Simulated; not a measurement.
The system is GdGa3Ag, space group I4mm.

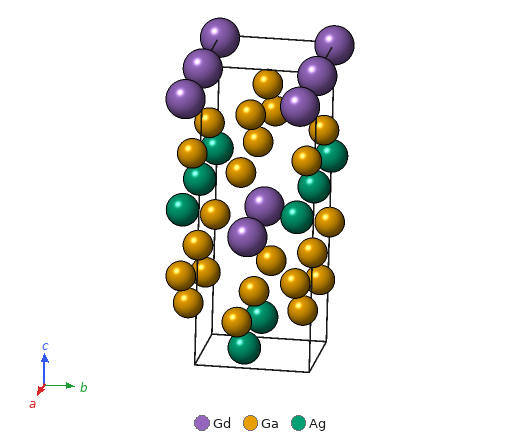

The structure (gadolinium purple, gallium orange, silver teal). 2×1×1 conventional cells are drawn. Some periodic images of atoms are drawn too.

```yaml
crystal:
  lattice:
    - [-2.10684, 2.10684, 5.65762]
    - [2.10684, -2.10684, 5.65762]
    - [2.10684, 2.10684, -5.65762]
  atoms:
    - { symbol: Gd, position: [0.99082, 0.99082, 0.00000] }
    - { symbol: Ga, position: [0.39980, 0.39980, 0.00000] }
    - { symbol: Ga, position: [0.25817, 0.75817, 0.50000] }
    - { symbol: Ga, position: [0.75817, 0.25817, 0.50000] }
    - { symbol: Ag, position: [0.62104, 0.62104, 0.00000] }
```

Computed with an electronic-structure code: PBE with U = 6 eV on Gd f; plane-wave spin-polarised DFT, collinear, default PAW files, self-consistent single point. Settings: cutoff 420 eV, 12×12×12 k-mesh, Fermi-Dirac occupations, smearing width 0.15 eV, search for lower states off, initial order ferro +, supercell matrix ([1, 0, 0], [0, 1, 0], [0, 0, 1]), start orbitals atoms, starting moments 7 0 0 0 0 μB. The run is spin-polarised. Functional: PBE with U = 6 eV on Gd f. This is not the lowest state: the start «antiferro q=(1/2,1/2,1/2) +−» had converged 1.3 meV an atom lower before its run was cut in a later stage, so the results are those of an excited state. The program's own search for lower states was off in the run that this rests on. The 4f shell is half filled, so it carries no orbital moment to first order.

**Question.** Predict the site moment.

By Hund's rule a half-filled 4f shell holds seven parallel spins, so Gd carries about 7 μB. The site moments add up to 7.06 μB, near the cell's 7.15 μB; the rest lies between the atoms. Symmetry leaves 4 kinds of site among the 5 atoms, and equivalent atoms carry values of equal size. Of the site moment by atom, the largest in size is 7.12 μB, on Gd1.

Site moment by atom:

| atom | site moment (μB) |
| --- | --- |
| Gd1 | 7.12 |
| Ga2 | -0.02 |
| Ga3 | -0.02 |
| Ga4 | -0.02 |
| Ag5 | -0.01 |

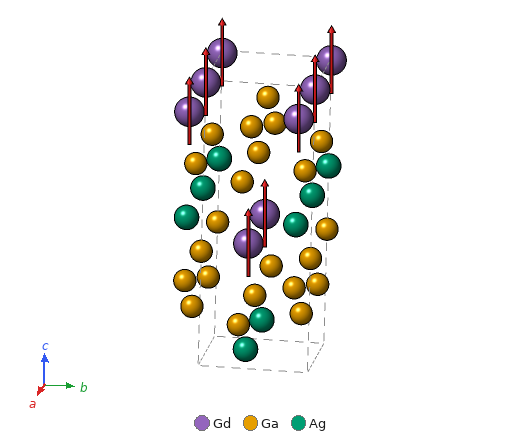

Site moment as arrows, the longest 7.12 μB. Up and down stand for the sign. Arrows give size and sign along the axis of quantisation, drawn up and down the page. 2×1×1 conventional cells are drawn.

Run time: 6.5 min on 2 threads of Arm Neoverse N1, shared host (SCF, PBE+U, spin-polarised, GdGa3Ag, 5 atoms, k-mesh 12×12×12, cutoff 420 eV).

[Logs and program files are shortened in this print: banners, set-up blocks, solver, clock and traceback lines can be left out without a mark of their own.]

[Logs are printed without paths, hosts, clocks, repeated set-up lines and the standing remarks that a program may print on its own settings, such as how far it seeks lower states.]

[Hosts, paths, dates, database ids (printed as entryN), source tags and the programs' standing remarks are cut or masked in the printed files.]

[Where a cell is said to come from a database of computed structures, the database is the Materials Project.]
